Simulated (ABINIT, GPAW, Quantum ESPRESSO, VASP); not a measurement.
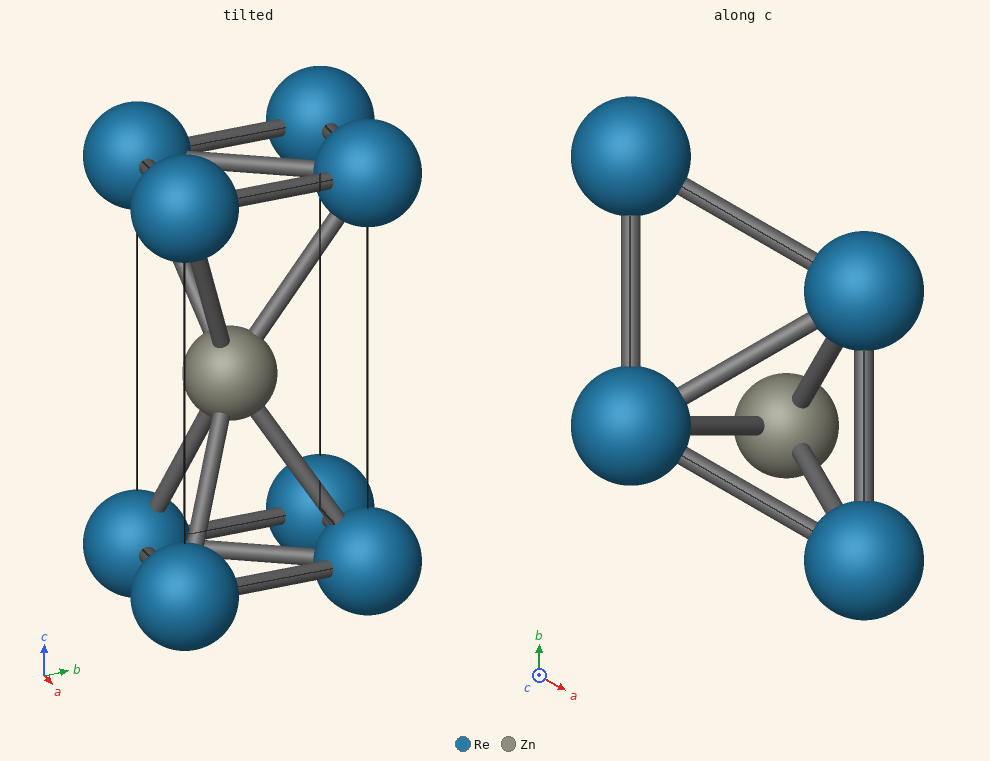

ZnRe, space group P-6m2 (No. 187), a = 2.748 Å, b = 2.748 Å, c = 4.494 Å, α = 90.00°, β = 90.00°, γ = 120.00° (14.70 Å³/atom). The crystal in a ball-and-stick representation, seen slightly off an axis and along the c axis. The parallelepiped is the conventional unit cell. The cell is a structure listed in the Materials Project. It needn't be the stable form of this composition.

The cell was scaled uniformly, at fixed shape and fractional positions, in four programs or potential sets. Alike in all runs: functional PBE; k mesh 11 × 11 × 6 on the run's cell of 2 atoms; occupations fermi-dirac, width 0.05 eV; no spin polarisation; no spin-orbit coupling.

Energies from VASP (PBE potentials, release 64 Re, Zn):

```tsv
volume (Å³/atom)	E − E(lowest point) (meV/atom)
13.816	32.17
14.110	11.84
14.404	1.48
14.697	0.00
14.991	6.44
15.285	19.95
15.579	39.75
```

### Fit a third-order Birch-Murnaghan equation of state to these points.

V0 = 14.60 Å³/atom, B0 = 222 GPa and B0′ = 4.7. V0 lies 0.7 % below the volume of the cell as given.

The same fit in all programs:

```tsv
program	V0 (Å³/atom)	B0 (GPa)	B0′
VASP (PBE potentials, release 64 Re, Zn)	14.60	222	4.7
GPAW (PAW data 1.2.1)	14.58	221	4.6
Quantum ESPRESSO (SSSP 1.3 efficiency)	14.61	220	4.6
ABINIT (JTH PAW PBE v2.0)	?	?	?
```

### Estimate the row of ABINIT (JTH PAW PBE v2.0).

V0 = 14.59 Å³/atom, B0 = 221 GPa and B0′ = 4.9. The other rows span 14.58 to 14.61 Å³/atom and 220 to 222 GPa.

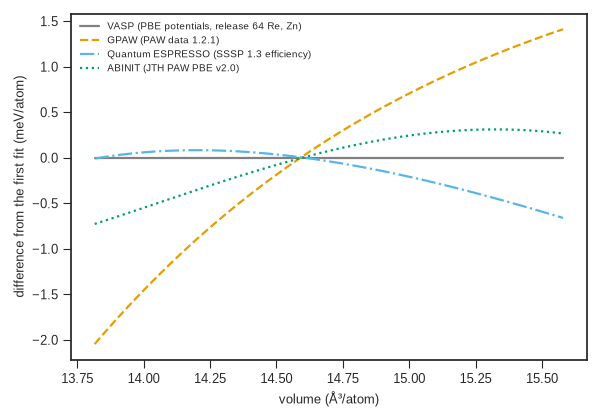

Each fitted curve, counted from its own minimum, less that of VASP (PBE potentials, release 64 Re, Zn). With one functional throughout, the spread comes from potentials, basis sets and numerical settings; B0′ is uncertain by a few tenths over so narrow a range.

Caveat: the cell was scaled at fixed shape and fractional positions, which overstates the stiffness of a crystal with free parameters, most of all of layers and chains; spin-orbit coupling is left out, which matters for Re, if less for volumes and forces than for levels.

Wall time of the runs with 2 atoms in the input: PBE equation of state in Quantum ESPRESSO, 5.2 min on one thread. They ran on various Arm Neoverse and Intel Xeon processors. The hosts were shared with other jobs. Quantum ESPRESSO was version 7.5.
